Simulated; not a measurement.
# Single-point calculation of MoS2

System: MoS2 (P6₃/mmc, 6 atoms in the cell).
Method: DFT, LDA, all-electron LAPW, scalar-relativistic; levels and slopes about the band extrema at the converged density, no spin polarisation.

The structure derives from an entry of the Crystallography Open Database. Figures and captions count atoms from 1; the log counts them from 0 in places.

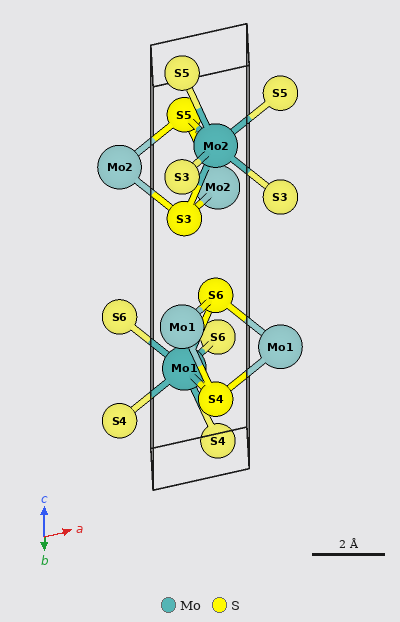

Figure 1. The structure as given in the input (ball-and-stick view of the cell of the calculation, seen at an oblique angle; neighbours outside the cell are drawn fainter; atoms are numbered from 1 in the order of the input). Near neighbours in the crystal (not all of them lie inside the picture): Mo has 6 S at 2.38 Å; S has 3 Mo at 2.38 Å.

### Key numbers

```tsv
quantity	value
outcome	converged
space group (tolerance 0.01 Å)	P6₃/mmc (194)
electrons in bands (core shells apart)	116
free energy	−263456.4773 eV
Fermi energy	12.936 eV
gap on the k-point mesh	0.73 eV
hardware	1 thread of Intel Xeon (Sapphire Rapids), 64 GiB of memory available, shared host
wall time	53 s
peak memory	0.58 GiB
```

### Input file
```yaml
crystal:
  lattice:
    - [3.1221685033, 0.0, 0.0]
    - [-1.56108425165, 2.70387723876, 0.0]
    - [0.0, 0.0, 12.07606008192]
  atoms:
    - { symbol: Mo, position: [0.333333333333, 0.666666666667, 0.25] }
    - { symbol: Mo, position: [0.666666666667, 0.333333333333, 0.75] }
    - { symbol: S, position: [0.333333333333, 0.666666666667, 0.621294047094] }
    - { symbol: S, position: [0.666666666667, 0.333333333333, 0.121294047094] }
    - { symbol: S, position: [0.333333333333, 0.666666666667, 0.878705952906] }
    - { symbol: S, position: [0.666666666667, 0.333333333333, 0.378705952906] }
kpoints:
  mp_grid: { grid: [6, 6, 2] }
scf:
  occupations: { method: fixed }
hamiltonian:
  xc: lda
  pseudopotentials: { kind: all_electron, lapw: { basis_error: 0.001 } }
output:
  eigenstates:
    kpoints:
      - [0.179413807, 0.179413805, -3.0e-09]
      - [0.18189835, 0.178171534, -3.0e-09]
      - [0.184382892, 0.176929263, -3.0e-09]
      - [0.189351978, 0.17444472, -3.0e-09]
      - [0.176929264, 0.180656077, -3.0e-09]
      - [0.174444721, 0.181898348, -3.0e-09]
      - [0.169475636, 0.184382891, -3.0e-09]
      - [0.179413807, 0.181565482, -3.0e-09]
      - [0.179413807, 0.18371716, -3.0e-09]
      - [0.179413807, 0.188020514, -3.0e-09]
      - [0.179413807, 0.177262128, -3.0e-09]
      - [0.179413807, 0.175110451, -3.0e-09]
      - [0.179413807, 0.170807097, -3.0e-09]
      - [0.179413807, 0.179413805, 0.00960982]
      - [0.179413807, 0.179413805, 0.019219644]
      - [0.179413807, 0.179413805, 0.03843929]
      - [0.179413807, 0.179413805, -0.009609826]
      - [0.179413807, 0.179413805, -0.019219649]
      - [0.179413807, 0.179413805, -0.038439296]
      - [0.181170644, 0.180056852, -3.0e-09]
      - [0.182927481, 0.180699899, -3.0e-09]
      - [0.186441155, 0.181985993, -3.0e-09]
      - [0.17765697, 0.178770758, -3.0e-09]
      - [0.175900133, 0.178127711, -3.0e-09]
      - [0.172386459, 0.176841617, -3.0e-09]
      - [0.181170644, 0.177013921, -3.0e-09]
      - [0.182927481, 0.174614037, -3.0e-09]
      - [0.186441155, 0.169814269, -3.0e-09]
      - [0.17765697, 0.181813689, -3.0e-09]
      - [0.175900133, 0.184213573, -3.0e-09]
      - [0.172386459, 0.189013341, -3.0e-09]
      - [0.181170644, 0.178535387, 0.006795168]
      - [0.182927481, 0.177656968, 0.01359034]
      - [0.186441155, 0.175900131, 0.027180682]
      - [0.17765697, 0.180292224, -0.006795174]
      - [0.175900133, 0.181170642, -0.013590345]
      - [0.172386459, 0.182927479, -0.027180688]
      - [0.179413807, 0.180935271, 0.006795168]
      - [0.179413807, 0.182456736, 0.01359034]
      - [0.179413807, 0.185499667, 0.027180682]
      - [0.179413807, 0.17789234, -0.006795174]
      - [0.179413807, 0.176370874, -0.013590345]
      - [0.179413807, 0.173327943, -0.027180688]
      - [0.0, 0.0, 0.0]
      - [0.002484543, -0.001242271, 0.0]
      - [0.004969086, -0.002484543, 0.0]
      - [0.009938171, -0.004969086, 0.0]
      - [0.0, 0.002151677, 0.0]
      - [0.0, 0.004303354, 0.0]
      - [0.0, 0.008606709, 0.0]
      - [0.0, 0.0, 0.009609823]
      - [0.0, 0.0, 0.019219647]
      - [0.0, 0.0, 0.038439293]
      - [0.001756837, 0.000643047, 0.0]
      - [0.003513674, 0.001286094, 0.0]
      - [0.007027348, 0.002572188, 0.0]
      - [0.001756837, -0.000878419, 0.006795171]
      - [0.003513674, -0.001756837, 0.013590342]
      - [0.007027348, -0.003513674, 0.027180685]
      - [0.0, 0.001521465, 0.006795171]
      - [0.0, 0.003042931, 0.013590342]
      - [0.0, 0.006085862, 0.027180685]
      - [0.001434451, 0.000525046, 0.005548234]
      - [0.002868903, 0.001050091, 0.011096468]
      - [0.005737806, 0.002100183, 0.022192936]
    de_dk: true
    e_range: [-3, 3.764100151287]
checkpoint:
  read: ck
  post_process_only: true
```

Launch command:
```bash
dft run input.yaml --threads 1 --pin off --max-ram 3072MiB --backend cpu --events-out ev --progress --plain --runs-dir out
```

### Output
```
LAPW: plane waves up to 8.390 Å⁻¹, error target 1.0e-3 eV per atom; small_component_spin mean_spin; S in spheres of 1.059 Å, 14 of its electrons in bands, Dirac shells []; Mo in spheres of 1.321 Å, 30 of its electrons in bands, Dirac shells [] (how accurate: hamiltonian.pseudopotentials.lapw.basis_error, Limitations)
Engine: dft, x86_64-unknown-linux-gnu
Pseudopotentials: kind: all_electron
Pseudopotential: Mo, LAPW, valence charge 30, lapw/all_electron/scalar/gaussian/Mo, Koelling and Harmon's equation, gaussian nucleus
Pseudopotential: S, LAPW, valence charge 14, lapw/all_electron/scalar/gaussian/S, Koelling and Harmon's equation, gaussian nucleus
Functional definition: SPW92
  exchange = slater_x
  correlation = pw_c
Crystal: 6 atoms, lattice volume = 101.946 Å³
Basis set: ecut = 268.2240955195397 eV, 975 PW (Γ), exchange–correlation at level 2
Bands: 70, of which v1, the nominal top of the filled ones, is band 58 counted from 1 (57 counted from 0)
Symmetry: 24 space group operations
Space group: P63/mmc (ITA 194), of the structure as read, at distance tolerance 4.7e-5 Å
k-points: 14 of 72
Non-local potential: Mo, projectors of the file, none
Non-local potential: S, projectors of the file, none
Initial density: read from a saved state, or passed on in memory by an earlier SCF of this step, an earlier step, the calling program or the single point that the run made first
Stability of the state it starts from, as read at its close in the unpolarized treatment: not read negative (Ritz values of 1 − χ₀K, real part plus size of imaginary part, from 0.98 to 1.0, by its mixing steps under the symmetry group of the SCF that read it)
Initial wavefunctions: plane waves of lowest kinetic energy (no species holds an atomic orbital)
Functional: x = slater, c = lda
NSCF: frozen V_eff on 14 k-points
the basis was enlarged: its passes take 1.7 MiB over the memory plan, 1 of 1 planned eigensolver slots
SCF 1: post-processed at a frozen density
NSCF: frozen V_eff on 65 k-points
post-processed at a frozen density (a non-self-consistent diagonalisation pass)
Frozen density: held to its close (this run's Kohn–Sham map moves it by 0.834 times the closing residual that it is held to, a close tighter than 2.5e-8 e/Å³ being held as that figure; up to 4 times is held)
Free energy (F): -263456.477311 eV
Harris-Foulkes:  -263456.477311 eV  (|F-HF|=2.91e-10)
Internal energy: -263456.477311 eV  (E = F + TS)
E sigma→0 (E₀):  -263456.477311 eV
Fermi energy:    12.936458 eV
--- Per-component energies (eV) ---
  E_band       = -13513.530738
  E_kinetic    = 271534.984192
  E_xc         = -9174.812513
  E_electrostatic = -525816.648990  (all electrons and nuclei)
  E_smearing   = -0.000000  (= −TS)
  E_closure    = 0.000000  (closes the sum)
  E_atoms      = -263407.486209  (free atoms, spherical and without spin; not in F)
  Σ components = -263456.477311   (vs F -263456.477311, Δ=0.00e0)
--- Band table (eV; the first three rows and the last of 14) ---
  k-point 0: bands = ["-362.8087", "-362.8087", "-362.7863", "-362.7863", "-362.7863", "-362.7863", "-205.3689", "-205.3689", "-205.3689", "-205.3689", "-205.3567", "-205.3567", "-205.3446", "-205.3446", "-205.3446", "-205.3446", "-192.0282", "-192.0282", "-192.0282", "-192.0282", "-137.7430", "-137.7430", "-137.7430", "-137.7430", "-137.7430", "-137.7430", "-137.7430", "-137.7430", "-137.6940", "-137.6940", "-137.6940", "-137.6940", "-48.4461", "-48.4461", "-22.7017", "-22.7015", "-22.4084", "-22.4084", "-22.4084", "-22.4084", "-2.3021", "-1.9617", "-1.0346", "-0.4677", "5.6803", "6.8952", "9.1117", "9.5165", "9.5165", "9.5314", "9.5314", "10.6716", "10.6716", "10.7281", "10.7281", "11.5348", "11.7929", "12.9365", "15.0725", "15.0725", "15.1037", "15.1037", "15.2584", "15.2584", "15.4780", "15.4780", "18.5336", "18.6049", "20.9448", "21.5645"]
  k-point 1: bands = ["-362.8087", "-362.8087", "-362.7863", "-362.7863", "-362.7863", "-362.7863", "-205.3689", "-205.3689", "-205.3689", "-205.3689", "-205.3567", "-205.3567", "-205.3446", "-205.3446", "-205.3446", "-205.3446", "-192.0282", "-192.0282", "-192.0282", "-192.0282", "-137.7430", "-137.7430", "-137.7430", "-137.7430", "-137.7430", "-137.7430", "-137.7430", "-137.7430", "-137.6940", "-137.6940", "-137.6940", "-137.6940", "-48.4461", "-48.4461", "-22.7016", "-22.7016", "-22.4084", "-22.4084", "-22.4084", "-22.4084", "-2.1623", "-2.1623", "-0.7254", "-0.7254", "6.1850", "6.1850", "9.5238", "9.5238", "9.5238", "9.5238", "10.1475", "10.1475", "10.6998", "10.6998", "10.6998", "10.6998", "12.6473", "12.6473", "15.0767", "15.0767", "15.0767", "15.0767", "15.3788", "15.3788", "15.3788", "15.3788", "18.5712", "18.5712", "21.2325", "21.2325"]
  k-point 2: bands = ["-362.8087", "-362.8087", "-362.7863", "-362.7863", "-362.7863", "-362.7863", "-205.3689", "-205.3689", "-205.3689", "-205.3689", "-205.3567", "-205.3567", "-205.3446", "-205.3446", "-205.3446", "-205.3446", "-192.0282", "-192.0282", "-192.0282", "-192.0282", "-137.7430", "-137.7430", "-137.7430", "-137.7430", "-137.7430", "-137.7430", "-137.7430", "-137.7430", "-137.6940", "-137.6940", "-137.6940", "-137.6940", "-48.4338", "-48.4338", "-22.6779", "-22.6778", "-22.5271", "-22.5271", "-22.4352", "-22.4352", "-1.8640", "-1.5323", "-0.8250", "-0.3247", "6.1395", "7.3058", "8.4627", "8.6976", "8.7818", "9.5081", "9.9497", "9.9909", "10.0725", "10.1468", "10.7806", "11.5470", "11.7948", "12.0829", "14.4018", "14.8042", "14.8076", "15.0297", "15.0865", "15.1386", "15.6312", "15.8043", "20.0920", "20.2454", "21.4628", "21.6643"]
  k-point 13: bands = ["-362.8087", "-362.8087", "-362.7863", "-362.7863", "-362.7863", "-362.7863", "-205.3689", "-205.3689", "-205.3689", "-205.3689", "-205.3567", "-205.3567", "-205.3446", "-205.3446", "-205.3446", "-205.3446", "-192.0282", "-192.0282", "-192.0282", "-192.0282", "-137.7431", "-137.7431", "-137.7431", "-137.7431", "-137.7431", "-137.7431", "-137.7431", "-137.7431", "-137.6940", "-137.6940", "-137.6940", "-137.6940", "-48.3904", "-48.3904", "-22.7572", "-22.7572", "-22.7039", "-22.7039", "-22.5940", "-22.5940", "0.2582", "0.2582", "0.2685", "0.2685", "6.4646", "6.4646", "7.3093", "7.3093", "7.9101", "7.9101", "8.3076", "8.3076", "9.4043", "9.4043", "9.9389", "9.9389", "12.1291", "12.1291", "14.0178", "14.0178", "15.0968", "15.0968", "15.8895", "15.8895", "17.2442", "17.2442", "19.5769", "19.5769", "20.1953", "20.1953"]
```
